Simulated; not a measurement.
# Second-order optical response of SrCaCl2F2 (model structure)

How strongly does SrCaCl2F2 (model structure) double the frequency of light? The cell was made here by substitution or stacking, whether or not such a phase is known. It was built so: 1 of the 2 Sr atoms of the cell replaced by Ca in the P4/nmm structure of SrClF.

Main program and level: unnamed code; DFT, PBE, plane-wave PAW, default files, scalar-relativistic, independent-particle optical response without local fields.

## (1) The starting structure

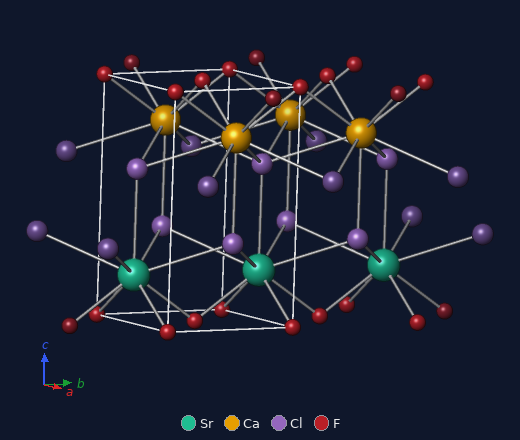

The cell as given, slightly off an axis (strontium teal, calcium orange, chlorine purple, fluorine red). 1×2×1 cells are drawn. Some periodic images of atoms are drawn too.

## (2) Relaxation

Spectra hang on bond lengths, so the cell is first brought to its minimum.

This step: DFT, PBE, plane-wave PAW, default files, scalar-relativistic, relaxation.

input.yaml

```yaml
crystal:
  lattice:
    - [4.02624903, 0.0, 0.0]
    - [0.0, 4.02624903, 0.0]
    - [0.0, 0.0, 6.78984903]
  atoms:
    - { symbol: Sr, position: [0.5, 0.0, 0.2015] }
    - { symbol: Ca, position: [0.0, 0.5, 0.7985] }
    - { symbol: Cl, position: [0.0, 0.5, 0.3571] }
    - { symbol: Cl, position: [0.5, 0.0, 0.6429] }
    - { symbol: F, position: [0.5, 0.5, 0.0] }
    - { symbol: F, position: [0.0, 0.0, 0.0] }
kpoints:
  mp_grid: { grid: [6, 6, 4] }
scf:
  occupations: { method: fermi_dirac, width: 0.05 }
hamiltonian:
  xc: pbe
  pseudopotentials: { kind: paw }
output:
  forces: true
  stress: true
relax:
  f_tol: 0.02
  max_steps: 50
  cell: {}
```

The run is started by

```sh
dft run input.yaml --threads 2 --pin off --max-ram 5120MiB --backend cpu --events-out ev --progress --plain --runs-dir out
```

Numbers of over 12 decimals in the logs are rounded to 6 here.

What it wrote:

```text
Engine: dft, aarch64-unknown-linux-gnu
Pseudopotentials: kind: paw
Pseudopotential: Sr, paw, valence charge 10, recommended cutoff 420 eV (normal), Sr.paw
Pseudopotential: Ca, paw, valence charge 10, recommended cutoff 420 eV (normal), Ca.paw
Pseudopotential: Cl, paw, valence charge 7, recommended cutoff 420 eV (normal), Cl.paw
[...]
cell:  # Å, volume = 114.3713 Å³
    - [4.044520, 0, 0]
    - [0, 4.044520, 0.0]
    - [0, 0.0, 6.991703]
  atoms:
    - { symbol: Sr, position: [0.5, 0, 0.202811] }
    - { symbol: Ca, position: [0, 0.5, 0.809286] }
    - { symbol: Cl, position: [0, 0.5, 0.359871] }
    - { symbol: Cl, position: [0.5, 0, 0.647142] }
    - { symbol: F, position: [0.5, 0.5, -0.0095545] }
    - { symbol: F, position: [0, 0.0, -0.0095545] }
[key lines of the parts left out:]
SCF converged after 5 iterations
Free energy (F): -9150.417292 eV
Fermi energy:    7.321368 eV
P = ⅓ Tr σ = -0.0055 GPa (-0.055 kbar)
```

Run time: 44 s. Hardware: 2 threads of Arm Neoverse V1, shared host; peak memory 0.39 GiB; 86 s of CPU time.

The steps of the relaxation:

| step | energy less that of the first step (eV) | largest force component (eV/Å) | pressure (GPa) | volume (Å³) |
| --- | --- | --- | --- | --- |
| 1 | 0.0000 | 0.5696 | 2.16 | 110.07 |
| 2 | -0.0292 | 0.3904 | -0.74 | 115.55 |
| 3 | -0.0737 | 0.0998 | -0.14 | 114.08 |
| 4 | -0.0791 | 0.0557 | -0.03 | 114.05 |
| 5 | -0.0797 | 0.0466 | 0.04 | 113.87 |
| 6 | -0.0797 | 0.0039 | 0.00 | 114.04 |
| 7* | -0.0869 | 0.0038 | 0.12 | 114.04 |
| 8 | -0.0866 | 0.0076 | -0.02 | 114.38 |
| 9 | -0.0867 | 0.0035 | -0.01 | 114.37 |
| 10* | -0.0871 | 0.0035 | -0.01 | 114.37 |

Relaxation steps marked * repeat the geometry before them on a plane-wave basis chosen anew for their cell, so energy and pressure can jump there.

The run keeps the 8 symmetry operations that it works with, so distortions that break them were not tested.

| conventional cell, symmetrised | before | after | change |
| --- | --- | --- | --- |
| a (Å) | 4.026 | 4.045 | +0.5 % |
| b (Å) | 4.026 | 4.045 | +0.5 % |
| c (Å) | 6.790 | 6.992 | +3.0 % |
| volume (Å³/atom) | 18.34 | 19.06 | +3.9 % |

The atoms that moved most (Å, as changes of fractional coordinates times the final cell):

| atom | dx | dy | dz | length |
| --- | --- | --- | --- | --- |
| Ca2 | 0.000 | 0.000 | 0.075 | 0.075 |
| F5 | 0.000 | 0.000 | -0.067 | 0.067 |
| F6 | 0.000 | 0.000 | -0.067 | 0.067 |
| Cl4 | 0.000 | 0.000 | 0.030 | 0.030 |
| Cl3 | 0.000 | 0.000 | 0.019 | 0.019 |
| Sr1 | 0.000 | 0.000 | 0.009 | 0.009 |

The relaxed structure:

```cif
data_structure
_symmetry_space_group_name_H-M 'P 1'
_symmetry_Int_Tables_number 1
_cell_length_a 4.0445
_cell_length_b 4.0445
_cell_length_c 6.9917
_cell_angle_alpha 90.000
_cell_angle_beta 90.000
_cell_angle_gamma 90.000
_cell_volume 114.37
loop_
_atom_site_label
_atom_site_type_symbol
_atom_site_fract_x
_atom_site_fract_y
_atom_site_fract_z
_atom_site_occupancy
Sr1 Sr 0.50000 0.00000 0.20281 1
Ca2 Ca 0.00000 0.50000 0.80929 1
Cl3 Cl 0.00000 0.50000 0.35987 1
Cl4 Cl 0.50000 0.00000 0.64714 1
F5 F 0.50000 0.50000 0.99045 1
F6 F 0.00000 0.00000 0.99045 1
```

The relaxation ends with a largest force component of 0.0035 eV/Å and a pressure of -0.01 GPa.

## (3) Ground state and bands

First the ground state: is it a metal or has it a gap?

This step: DFT, PBE, plane-wave PAW, default files, scalar-relativistic, ground state.

input.yaml

```yaml
crystal:
  lattice:
    - [4.0445204947, 0.0, 0.0]
    - [0.0, 4.0445204947, 0.0]
    - [0.0, 0.0, 6.9917026436]
  atoms:
    - { symbol: Sr, position: [0.5, 0.0, 0.2028105224] }
    - { symbol: Ca, position: [0.0, 0.5, 0.8092856245] }
    - { symbol: Cl, position: [0.0, 0.5, 0.3598707279] }
    - { symbol: Cl, position: [0.5, 0.0, 0.6471421339] }
    - { symbol: F, position: [0.5, 0.5, -0.0095545043] }
    - { symbol: F, position: [0.0, 0.0, -0.0095545043] }
kpoints:
  mp_grid: { grid: [6, 6, 3] }
  band_path:
    path:
      - [[0.0, 0.0, 0.0], [0.0, 0.5, 0.0], [0.5, 0.5, 0.0], [0.0, 0.0, 0.0], [0.0, 0.0, 0.5], [0.0, 0.5, 0.5], [0.5, 0.5, 0.5], [0.0, 0.0, 0.5]]
      - [[0.0, 0.5, 0.0], [0.0, 0.5, 0.5]]
      - [[0.5, 0.5, 0.0], [0.5, 0.5, 0.5]]
    npoints: 7
scf:
  occupations: { method: fermi_dirac, width: 0.05 }
  n_extra_bands: 10
hamiltonian:
  xc: pbe
  pseudopotentials: { kind: paw }
output:
  forces: true
  stress: true
  populations: true
  write_bands: true
  write_density: true
  write_potential: true
  elf: true
  volumetric_format: npy
```

What it wrote:

```text
[...]
Crystal: 6 atoms, lattice volume = 114.371 Å³
Basis set: ecut = 420 eV, 2255 PW (Γ), exchange–correlation on 60×60×96 points (8 copies of the dense FFT grid, shifted against one another)
Bands: 34, of which v1, the nominal top of the filled ones, is band 24 counted from 1 (23 counted from 0)
[...]
k-points: 20 of 108 (time reversal used)
[...]
SCF 1 converged in 7 iterations: F = -9150.417286 eV  dr2 = 4.01e-8
[...]
SCF converged after 7 iterations
Free energy (F): -9150.417286 eV
[...]
Fermi energy:    7.315573 eV
[...]
```

Elapsed: 11 s, on 2 threads; peak memory 0.43 GiB.

Read-outs, printed or worked out from the files:

| Property | Result |
| --- | --- |
| free energy | -9150.4173 eV |
| Fermi energy | 7.316 eV |
| gap by band count | 5.748 eV |
| electrons | 48 |
| symmetry operations | 8 |
| pressure | -0.005249 GPa |
| gap on the k-mesh | 5.748 eV |
| volume | 114.4 Å³ |
| gap on the path | 5.748 eV |
| least direct gap on the path | 5.748 eV |

There is a gap, 5.75 eV on the path. The cell is left with a pressure of 0.0 GPa after its relaxation.

## (4) Spectrum

With the density converged, the vertical transitions are summed over the zone.

This step: DFT, PBE, plane-wave PAW, default files, scalar-relativistic, independent-particle optical response without local fields.

input.yaml, the sections that differ from step 3:

```yaml
kpoints:
  mp_grid: { grid: [6, 6, 3] }
scf:
  occupations: { method: fixed }
output:
  optics:
    e_range: [0, 30]
    de: 0.05
    sigma: 0.1
    nscf_kmesh: { grid: [6, 6, 4] }
    bands: auto
# crystal, hamiltonian: as in step 3
```

What it wrote:

```text
[...]
Crystal: 6 atoms, lattice volume = 114.371 Å³
Basis set: ecut = 420 eV, 2255 PW (Γ)
Bands: 30, of which v1, the nominal top of the filled ones, is band 24 counted from 1 (23 counted from 0)
Symmetry: 8 space group operations
[...]
k-points: 20 of 108 (time reversal used)
[...]
SCF iter   1: F=—  HF=-9150.411984 eV  |F-HF|=—  |Δ(HF+E_count)|=         —  Δρ=7.50e-4  dr2=9.95e-4  ethr=1.77e-3  ⟨swp⟩=7.0  Hψ=2498  notcnv=0  defer=68
[...]
SCF iter  10: F=-9150.417330 eV  HF=-9150.417330 eV  |F-HF|=1.82e-12  |Δ(HF+E_count)|=  1.64e-11  Δρ=2.57e-8  dr2=7.63e-13  ethr=1.00e-12  ⟨swp⟩=12.4  Hψ=2995  notcnv=0
SCF 1 converged in 10 iterations: F = -9150.417330 eV  dr2 = 7.63e-13
[...]
NSCF: frozen V_eff on 30 k-points
output.optics: what the bands over the 113 summed would add to eps1, eps2 and the energy-loss function is held between a lower and an upper bound (6 Lanczos steps). eps1, eps2 and their loss function (loss_summed_bands) are given on every row as the summed bands alone make them. Along an axis, on a row where the two bounds hold the loss function to about 1 % of the greater of itself and 0.5 % of |1/eps|, its cell (loss_completed) is given, with the completed eps1 and eps2 that it is formed of (a cell that is left empty reads nan in the table and null in the record). The two bounds hold it so along every axis on all 601 rows up to 30.000 eV. [rest of the remark cut]
SCF converged after 10 iterations
Free energy (F): -9150.417330 eV
[...]
Internal energy: -9150.417330 eV  (E = F + TS)
E sigma→0 (E₀):  -9150.417330 eV
Fermi energy:    4.364148 eV
[...]
--- Band table (eV; the first three rows and the last of 20) ---
  k-point 0: bands = [... 20 lower, 3.3938, 4.3394, 4.3641, 4.3641, 10.1119, 10.3075, 11.1801, 11.3984, ... 2 higher]
  k-point 1: bands = [... 20 lower, 3.4673, 3.9799, 4.3368, 4.3368, 10.4111, 10.9997, 11.2587, 11.4277, ... 2 higher]
  k-point 2: bands = [... 20 lower, 3.4202, 4.0843, 4.2796, 4.3282, 10.5609, 10.7966, 11.2862, 11.5058, ... 2 higher]
  k-point 19: bands = [... 20 lower, 3.4995, 3.8724, 3.8724, 3.9372, 11.6238, 11.8222, 11.8905, 11.8905, ... 2 higher]
```

Elapsed: 2.7 min, on 2 threads; peak memory 1.4 GiB.

In the SCF lines HF is the Harris–Foulkes energy and dr2 the Hartree energy of the density residual, in eV; the loop may stop once dr2 is under the threshold and the program's other checks hold. Hψ counts applications of the Hamiltonian.

Numbers from this step:

```
electronic dielectric constant ε∞, mean over x, y and z (by symmetry where fewer were run) : 3.169
absorption onset, first axis (α over 10⁴ cm⁻¹, or the direct gap if that lies higher)      : 5.925 eV
main peak of Im epsilon, first axis                                                        : 7.155 eV
least direct gap on the mesh                                                               : 5.748 eV
bands summed                                                                               : 113
spectra valid up to                                                                        : 42.10 eV
program's estimate of the k-sum error in Im epsilon                                        : 0.04 %
electrons in the f-sum                                                                     : 35.03
```

The Im ε has structure finer than the step of the table below, so its rows give means over 2 eV, whole bins alone (the curve runs from 0 to 30 eV). Peaks (eV: height): E ∥ x or y 7.2: 6.10, 8.0: 5.30, 9.4: 4.59, 12.9: 2.96, 22.4: 2.62, 26.4: 2.50; E ∥ z 7.2: 4.94, 8.1: 5.93, 9.9: 3.86, 11.8: 3.34, 12.9: 4.51, 21.9: 2.23, 26.0: 2.37.

The Im ε by photon energy; means over each step:

| photon energy (eV) | E ∥ x or y | E ∥ z |
| --- | --- | --- |
| 4 | 0 | 0 |
| 6 | 0.714 | 0.417 |
| 8 | 4.73 | 4.55 |
| 10 | 3.30 | 3.04 |
| 12 | 2.27 | 2.51 |
| 14 | 1.65 | 1.99 |
| 16 | 1.06 | 0.949 |
| 18 | 0.595 | 0.641 |
| 20 | 0.626 | 0.416 |
| 22 | 1.68 | 1.61 |
| 24 | 0.941 | 1.00 |
| 26 | 1.43 | 1.58 |
| 28 | 0.707 | 0.651 |

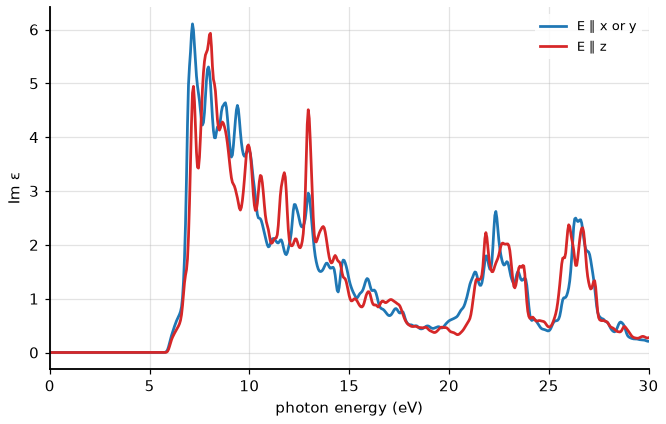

Im ε, plotted against photon energy.

## (5) Second-order susceptibility

Perturbation theory gives the static χ(2) as a third derivative of the energy, with local fields and without empty bands; it vanishes with a centre of inversion.

This step: DFT, PBE, plane-wave PAW, default files, scalar-relativistic, static second-order response by perturbation theory.

input.yaml: that of step 4 with these lines changed.

```diff
@@ -19,8 +19,3 @@
   pseudopotentials: { kind: paw }
-output:
-  optics:
-    e_range: [0, 30]
-    de: 0.05
-    sigma: 0.1
-    nscf_kmesh: { grid: [6, 6, 4] }
-    bands: auto
+dielectric:
+  raman: true
```

What it wrote:

```text
[...]
Crystal: 6 atoms, lattice volume = 114.371 Å³
Basis set: ecut = 420 eV, 2255 PW (Γ), exchange–correlation on 60×60×96 points (8 copies of the dense FFT grid, shifted against one another)
Bands: 30, of which v1, the nominal top of the filled ones, is band 24 counted from 1 (23 counted from 0)
[...]
k-points: 40 of 108 (irreducible under 2 space group operations, time reversal used)
[...]
SCF 1 converged in 9 iterations: F = -9150.417286 eV  dr2 = 1.55e-11
[...]
DFPT response loops at Γ: preconditioner auto → none (the input reference at scf.mixing.eps_inf says where Resta's filter doesn't serve); β = 0.50; Broyden in place of MSR1
[...]
Bands: 25, of which v1, the nominal top of the filled ones, is band 24 counted from 1 (23 counted from 0)
k-points: 12 of 144 (time reversal used)
[...]
SCF 1 converged in 6 iterations: F = -9150.396961 eV  dr2 = 1.64e-11
[...]
SCF converged after 9 iterations
Free energy (F): -9150.417286 eV
[...]
Fermi energy:    4.364120 eV
[...]
ε∞ (high-frequency dielectric tensor):
[...]
solved inside a basis spanned on kpoints, on 6×6×4 k-points: ε∞ is read to err by 7.0e-3, Z* by 1.3e-2 e (field_mesh: kpoints solves on kpoints); Z* is corrected for what the basis lacks
[...]
```

Elapsed: 3.6 min, on 2 threads; peak memory 0.98 GiB.

Read-outs, printed or worked out from the files:

| Item | Value |
| --- | --- |
| largest chi(2) component at low energy | 0.6458 pm/V |

Static second-order susceptibility; symmetry ties some of these components together. Chi2, by row:

| component | χ(2) (pm/V) | d (pm/V) |
| --- | --- | --- |
| xxz | -0.23 | -0.11 |
| yyz | -0.23 | -0.11 |
| zzz | -0.65 | -0.32 |

## (6) Results

```json
{
  "gap on the path": "5.75 eV",
  "least direct gap on the path": "5.75 eV",
  "electronic dielectric constant ε∞, mean over x, y and z (by symmetry where fewer were run) (independent particles)": "3.17",
  "absorption onset, first axis (α over 10⁴ cm⁻¹, or the direct gap if that lies higher)": "5.92 eV",
  "main peak of Im epsilon, first axis": "7.16 eV",
  "largest chi(2) component at low energy (second-order susceptibility)": "0.646 pm/V"
}
```

What this shows: The largest component at low energy is 0.646 pm/V. In the base spectrum excitons and phonon-assisted transitions are missing, and so are local fields; PBE gaps are as a rule too small, which pulls the onset down and ε∞ up. In the base run ε includes the program's bounded estimate of what the bands above those summed add.

[Logs are printed without paths, hosts, clocks, repeated set-up lines and the standing remarks that a program may print on its own settings, such as how far it seeks lower states.]

[Hosts, paths, dates, database ids (printed as entryN), source tags and the programs' standing remarks are cut or masked in the printed files.]
